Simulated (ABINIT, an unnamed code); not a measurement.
# CaS (Oldhamite): modes at Γ and the response to a field

Which modes does CaS (Oldhamite) have at the zone centre?

Main program and level: ABINIT 10.8.3; DFT LDA, scalar-relativistic, plane waves, PseudoDojo norm-conserving pseudopotentials.

The database entry behind the starting cell differs from later determinations by our own check (0.1 to 0.3 % short, probably kX units), so it need not match the best structure at ambient conditions.

### 1. The structure

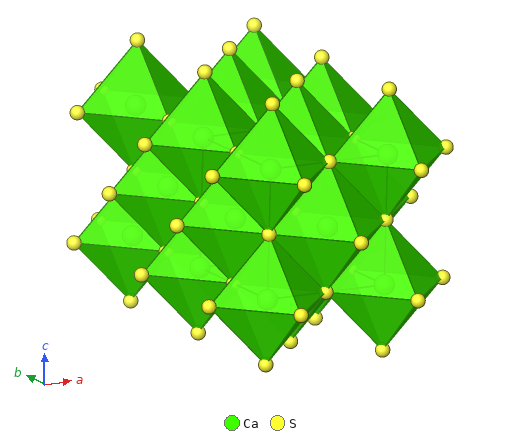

The starting structure, seen slightly off an axis (calcium green, sulfur yellow). 1×2×1 cells are drawn. This picture shows the conventional cell, with its axes. Some periodic images of atoms are drawn too.

### 2. Relaxation

The harmonic expansion needs vanishing forces, and a free crystal bears no stress, so cell and atoms are brought to rest. Stress is more sensitive to the basis than forces are: the last 3 Ha under the cutoff are smoothed with ecutsm, and the cutoff is raised above that of the later runs.

The starting cell comes from a relaxation made beforehand in the unnamed code (LDA, PseudoDojo NC).

File relax.abi:

```
# relaxation
ionmov 2
optcell 2
dilatmx 1.08
ntime 40
tolmxf 1.0d-05
tolvrs 1.0d-14
prtwf 0
prtden 0
chksymtnons 0

# basis, mesh and filling
ecut 38.0
ecutsm 3.0
ngkpt 8 8 8
nshiftk 1
shiftk 0.0 0.0 0.0
istwfk *1
occopt 1
nband 8
nstep 100
diemac 9.0
prtebands 0
prtgsr 0
useylm 1

# cell and atoms
acell 3*1.0 Angstrom
rprim 
    0.0 2.781053671 2.781053671
    2.781053671 0.0 2.781053671
    2.781053671 2.781053671 0.0
ntypat 2
znucl 20 16
natom 2
typat 1 2
xred 
    0.0 0.0 0.0
    0.5 0.5 0.5
pp_dirpath "./pseudo"
pseudos "Ca.upf, S.upf"
```

Launch:

```sh
$ OMP_NUM_THREADS=1 mpirun -n 2 abinit relax.abi > relax.log
```

Numbers of over 12 decimals in the logs are rounded to 6 here.

relax.abo, the main output file:

```text
[banners, grids, parts of the stress and lines that vanish by symmetry left out]
- input  file    -> relax.abi
- output file    -> relax.abo
- root for input  files -> relaxi
[...]
Symmetries : space group Fm -3 m (#225); Bravais cF (face-center cubic)
[...]
mpw =        4128          nfft =      110592          nkpt =          29
[...]
== DATASET  1 ==================================================================
[...]
cutoff_energies: {ecut:  38.0, pawecutdg:  -1.0, }
[...]
ETOT  1  -49.860493404392    -4.986E+01 7.932E-02 1.604E+02
 ETOT  2  -49.893203849765    -3.271E-02 1.989E-03 8.139E+01
 ETOT  3  -49.899938654950    -6.735E-03 1.204E-04 7.712E-01
 ETOT  4  -49.900052601812    -1.139E-04 2.417E-05 4.402E-03
 ETOT  5  -49.900054197579    -1.596E-06 9.126E-07 3.570E-03
[...]
ETOT 13  -49.900054521538    -1.279E-13 1.313E-14 1.008E-13
 ETOT 14  -49.900054521540    -1.855E-12 2.380E-15 1.106E-15
 At SCF step   14       vres2   =  1.11E-15 < tolvrs=  1.00E-14 =>converged.
[...]
sigma(1 1)=  4.55282626E-08  sigma(3 2)=  0.00000000E+00
  sigma(2 2)=  4.55282626E-08  sigma(3 1)=  0.00000000E+00
  sigma(3 3)=  4.55282626E-08  sigma(2 1)=  0.00000000E+00
[...]
convergence: {deltae: -1.855E-12, res2:  1.106E-15, residm:  2.380E-15, diffor: null, }
etotal    :  -4.99000545E+01
[...]
At Broyd/MD step   1, gradients are converged :
[...]
sigma(1 1)=  4.55282626E-08  sigma(3 2)=  0.00000000E+00
  sigma(2 2)=  4.55282626E-08  sigma(3 1)=  0.00000000E+00
  sigma(3 3)=  4.55282626E-08  sigma(2 1)=  0.00000000E+00
[...]
- sigma(1 1)=  1.33948773E-03  sigma(3 2)=  0.00000000E+00
- sigma(2 2)=  1.33948773E-03  sigma(3 1)=  0.00000000E+00
- sigma(3 3)=  1.33948773E-03  sigma(2 1)=  0.00000000E+00
[...]
fcart     -0.0000000000E+00 -0.0000000000E+00 -0.0000000000E+00
           strten      4.5528262623E-08  4.5528262623E-08  4.5528262623E-08
================================================================================

[key lines of the parts left out:]
pressure_GPa:  -1.3395E-03
Total energy (etotal) [Ha]= -4.99000545215395E+01
```

Elapsed: 31 s, on 2 MPI ranks of Intel Xeon at 2.70GHz, shared host.

Little changed from the start: no atom moved by 0.005 Å and no cell edge by 0.1 %.

Read from the output:

* volume per atom: 21.51 Å³
* pressure: -0.001339 GPa

### 3. Self-consistent run for the response

First-order wavefunctions inherit every error of the ground state, hence the very tight tolvrs. The mesh is shifted off Γ, since shifted meshes converge sums over the zone faster.

File gs.abi:

```
# ground state
tolvrs 1.0d-16
prtden 1
prtwf 1

# basis, mesh and filling
ecut 30.0
ngkpt 6 6 6
nshiftk 4
shiftk 
    0.5 0.5 0.5
    0.5 0.0 0.0
    0.0 0.5 0.0
    0.0 0.0 0.5
istwfk *1
occopt 1
nband 8
nstep 100
diemac 9.0
prtebands 0
prtgsr 0
useylm 1

# cell and atoms
acell 3*1.0 Angstrom
rprim 
    0.0 2.781053673 2.781053673
    2.781053673 0.0 2.781053673
    2.781053673 2.781053673 0.0
ntypat 2
znucl 20 16
natom 2
typat 1 2
xred 
    0.0 0.0 0.0
    0.5 0.5 0.5
pp_dirpath "./pseudo"
pseudos "Ca.upf, S.upf"
```

Launch:

```sh
$ OMP_NUM_THREADS=1 mpirun -n 2 abinit gs.abi > gs.log
```

gs.abo, the main output file:

```text
[banners, grids, parts of the stress and lines that vanish by symmetry left out]
- input  file    -> gs.abi
- output file    -> gs.abo
- root for input  files -> gsi
[...]
Symmetries : space group Fm -3 m (#225); Bravais cF (face-center cubic)
[...]
mpw =        2291          nfft =       64000          nkpt =          28
[...]
== DATASET  1 ==================================================================
[...]
cutoff_energies: {ecut:  30.0, pawecutdg:  -1.0, }
[...]
ETOT  1  -49.865016632805    -4.987E+01 4.342E-02 9.246E+01
 ETOT  2  -49.893115119326    -2.810E-02 6.770E-04 4.701E+01
 ETOT  3  -49.899824394697    -6.709E-03 1.189E-04 4.278E-01
 ETOT  4  -49.899933988439    -1.096E-04 1.417E-05 2.463E-03
 ETOT  5  -49.899935329391    -1.341E-06 4.783E-07 2.198E-03
[...]
ETOT 14  -49.899935653661    -2.416E-13 1.218E-16 6.748E-15
 ETOT 15  -49.899935653661    -5.116E-13 2.399E-17 3.483E-17
 At SCF step   15       vres2   =  3.48E-17 < tolvrs=  1.00E-16 =>converged.
[...]
sigma(1 1)=  4.91325128E-06  sigma(3 2)=  0.00000000E+00
  sigma(2 2)=  4.91325128E-06  sigma(3 1)=  0.00000000E+00
  sigma(3 3)=  4.91325128E-06  sigma(2 1)=  0.00000000E+00
[...]
convergence: {deltae: -5.116E-13, res2:  3.483E-17, residm:  2.399E-17, diffor: null, }
etotal    :  -4.98999357E+01
[...]
sigma(1 1)=  4.91325128E-06  sigma(3 2)=  0.00000000E+00
  sigma(2 2)=  4.91325128E-06  sigma(3 1)=  0.00000000E+00
  sigma(3 3)=  4.91325128E-06  sigma(2 1)=  0.00000000E+00
[...]
- sigma(1 1)=  1.44552843E-01  sigma(3 2)=  0.00000000E+00
- sigma(2 2)=  1.44552843E-01  sigma(3 1)=  0.00000000E+00
- sigma(3 3)=  1.44552843E-01  sigma(2 1)=  0.00000000E+00
[...]
fcart     -0.0000000000E+00 -0.0000000000E+00 -0.0000000000E+00
           strten      4.9132512796E-06  4.9132512796E-06  4.9132512796E-06
================================================================================

[key lines of the parts left out:]
pressure_GPa:  -1.4455E-01
```

The job ended after 16 s (2 MPI ranks; 32 s of CPU time).

Read from the output:

| Quantity | Value |
| --- | --- |
| pressure | -0.1446 GPa |

The cell stands at -0.14 GPa: the relaxation ran with a smoothed and higher cutoff and on another k mesh.

### 4. Empty bands

Empty bands on the ground state's density check that the gap assumed so far is there in this cell.

File gap.abi:

```
# empty bands on the ground state's density
iscf -2
getden_filepath "gso_DEN"
tolwfr 1.0d-12
nbdbuf 2
prtwf 0

# basis, mesh and filling
ecut 30.0
ngkpt 8 8 8
nshiftk 1
shiftk 0.0 0.0 0.0
istwfk *1
occopt 1
nband 12
nstep 100
diemac 9.0
prtebands 0
prtgsr 0
useylm 1

# cell and atoms
acell 3*1.0 Angstrom
rprim 
    0.0 2.781053673 2.781053673
    2.781053673 0.0 2.781053673
    2.781053673 2.781053673 0.0
ntypat 2
znucl 20 16
natom 2
typat 1 2
xred 
    0.0 0.0 0.0
    0.5 0.5 0.5
pp_dirpath "./pseudo"
pseudos "Ca.upf, S.upf"
```

Launch:

```sh
$ OMP_NUM_THREADS=1 mpirun -n 2 abinit gap.abi > gap.log
```

gap.abo, the main output file:

```text
[banners, grids, parts of the stress and lines that vanish by symmetry left out]
- input  file    -> gap.abi
- output file    -> gap.abo
- root for input  files -> gapi
[...]
Symmetries : space group Fm -3 m (#225); Bravais cF (face-center cubic)
[...]
mpw =        2286          nfft =       64000          nkpt =          29
[...]
== DATASET  1 ==================================================================
[...]
cutoff_energies: {ecut:  30.0, pawecutdg:  -1.0, }
[...]
-outvars: echo values of variables after computation
            acell      1.8897261259E+00  1.8897261259E+00  1.8897261259E+00 Bohr
================================================================================
```

It took 24 s on 2 MPI ranks.

This step gave:

- gap on the k-mesh: 1.973 eV

In this cell the gap on the mesh is 2.0 eV, indirect (smallest direct 2.8 eV), so fixed occupations hold.

### 5. Linear response at Γ

The derivative of the wavefunctions by k comes first, since the response to a field is built on it; then the field and the displacements that symmetry doesn't supply are solved at q = 0.

It reads the wavefunctions written in step 3.

File dfpt_gamma.abi:

```
ndtset 2

# common to the responses
getwfk_filepath "gso_WFK"
kptopt 2
nqpt 1
qpt 0.0 0.0 0.0
asr 0
chneut 0

# d/dk
rfelfd1 2
rfdir1 1 1 1
iscf1 -3
tolwfr1 1.0d-20

# displacements, field
rfphon2 1
rfatpol2 1 2
rfdir2 1 1 1
rfelfd2 3
getddk2 1
tolvrs2 1.0d-10
prtwf2 0

# basis, mesh and filling
ecut 30.0
ngkpt 6 6 6
nshiftk 4
shiftk 
    0.5 0.5 0.5
    0.5 0.0 0.0
    0.0 0.5 0.0
    0.0 0.0 0.5
istwfk *1
occopt 1
nband 8
nstep 100
diemac 9.0
prtebands 0
prtgsr 0
useylm 1

# cell and atoms
acell 3*1.0 Angstrom
rprim 
    0.0 2.781053673 2.781053673
    2.781053673 0.0 2.781053673
    2.781053673 2.781053673 0.0
ntypat 2
znucl 20 16
natom 2
typat 1 2
xred 
    0.0 0.0 0.0
    0.5 0.5 0.5
pp_dirpath "./pseudo"
pseudos "Ca.upf, S.upf"
```

Launch:

```sh
$ OMP_NUM_THREADS=1 mpirun -n 2 abinit dfpt_gamma.abi > dfpt_gamma.log
```

dfpt_gamma.abo, the main output file:

```text
[banners, grids, parts of the stress and lines that vanish by symmetry left out]
- input  file    -> dfpt_gamma.abi
- output file    -> dfpt_gamma.abo
- root for input  files -> dfpt_gammai
[...]
DATASET    1 : space group Fm -3 m (#225); Bravais cF (face-center cubic)
[...]
nfft =       64000          nkpt =         432
[...]
DATASET    2 : space group Fm -3 m (#225); Bravais cF (face-center cubic)
[...]
nfft =       64000          nkpt =         432
[...]
== DATASET  1 ==================================================================
[...]
cutoff_energies: {ecut:  30.0, pawecutdg:  -1.0, }
[...]
- 16.00000   6.00000  180309                  znucl, zion, pspdat
[...]
Perturbation : derivative vs k along direction   1
[...]
-ETOT  1  -15.149964605121     -1.515E+01 2.392E-01 0.000E+00
 ETOT  2  -15.346957121480     -1.970E-01 2.538E-02 0.000E+00
 ETOT  3  -15.354752641381     -7.796E-03 1.754E-03 0.000E+00
 ETOT  4  -15.355183717024     -4.311E-04 1.290E-04 0.000E+00
 ETOT  5  -15.355210784132     -2.707E-05 1.375E-05 0.000E+00
[...]
At SCF step   21   max residual=  1.00E-20 < tolwfr=  1.00E-20 =>converged.
[...]
Perturbation : derivative vs k along direction   2
[...]
-ETOT  1  -15.149964604864     -1.515E+01 2.392E-01 0.000E+00
[...]
At SCF step   21   max residual=  1.00E-20 < tolwfr=  1.00E-20 =>converged.
[...]
Perturbation : derivative vs k along direction   3
[...]
-ETOT  1  -15.149964604606     -1.515E+01 2.392E-01 0.000E+00
[...]
At SCF step   21   max residual=  1.00E-20 < tolwfr=  1.00E-20 =>converged.
[...]
1        1       1.4896136638    0.0000000000
     1        2       0.7448068319   -0.0000000000
     1        3       0.7448068319    0.0000000000
     2        1       0.7448068319   -0.0000000000
     2        2       1.4896136638    0.0000000000
     2        3       0.7448068319    0.0000000000
     3        1       0.7448068319    0.0000000000
     3        2       0.7448068319    0.0000000000
     3        3       1.4896136638    0.0000000000
[...]
== DATASET  2 ==================================================================
[...]
cutoff_energies: {ecut:  30.0, pawecutdg:  -1.0, }
[...]
Perturbation : displacement of atom   1   along direction   1
[...]
-ETOT  1   5.976500     -2.455E+03 1.079E+01 7.293E+02
[...]
At SCF step   13       vres2   =  6.60E-12 < tolvrs=  1.00E-10 =>converged.
[...]
Perturbation : displacement of atom   2   along direction   1
[...]
-ETOT  1   3.483255     -3.884E+02 1.465E+00 2.449E+03
[...]
At SCF step   12       vres2   =  2.87E-12 < tolvrs=  1.00E-10 =>converged.
[...]
Perturbation : homogeneous electric field along direction   1
[...]
-ETOT  1  -91.181584018605     -9.118E+01 1.422E+01 4.018E+04
[...]
ETOT  4  -108.96592486501     -6.184E-02 1.369E-02 7.963E-01
 ETOT  5  -108.96939654217     -3.472E-03 1.710E-03 5.238E-01
```

Run time: 16 min. Hardware: 2 MPI ranks.

The run ended with an error.

(Continued in part 2 of 2.)

[Host names and launcher messages were left out of these logs when they were recorded.]

[Logs are printed without paths, hosts, clocks, repeated set-up lines and the standing remarks that a program may print on its own settings, such as how far it seeks lower states.]

[Hosts, paths, dates, database ids (printed as entryN), source tags and the programs' standing remarks are cut or masked in the printed files.]
